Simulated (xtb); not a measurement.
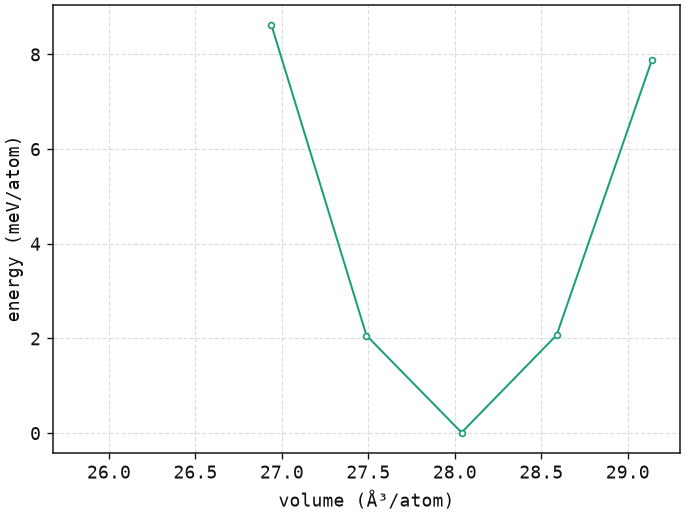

The figure shows the energy against volume for InAs, space group F-43m (No. 216).

Structure:
```cif
data_structure
_symmetry_space_group_name_H-M 'P 1'
_symmetry_Int_Tables_number 1
_cell_length_a 4.2681
_cell_length_b 4.2681
_cell_length_c 4.2681
_cell_angle_alpha 60.000
_cell_angle_beta 60.000
_cell_angle_gamma 60.000
_cell_volume 54.98
loop_
_atom_site_label
_atom_site_type_symbol
_atom_site_fract_x
_atom_site_fract_y
_atom_site_fract_z
_atom_site_occupancy
In1 In 0.00000 0.00000 0.00000 1
As1 As 0.75000 0.75000 0.75000 1
```

Calculation (xtb 6.7.1): interatomic potential or force field; energies at scaled volumes of the given cell, shape and fractions fixed, counted from the fit's minimum, third-order Birch-Murnaghan fit.

```
   setting   value
    method  GFN-FF
potentials  GFN FF
```

The points at volume 25.84 Å³/atom and 26.39 Å³/atom are left out of the plot. What values does the calculation give there?

```tsv
volume (Å³/atom)	energy (meV/atom)
25.84	36.65
26.39	20.10
```

Limits of the calculation: periodic GFN-FF energy per atom depends on the supercell; state breaks the symmetry of the cell.

The xtb run behind this needed 0.35 s of wall time on one thread of Arm Neoverse N1. The command was `xtb POSCAR --gfnff --grad`. The host was shared with other jobs, which can slow a run.
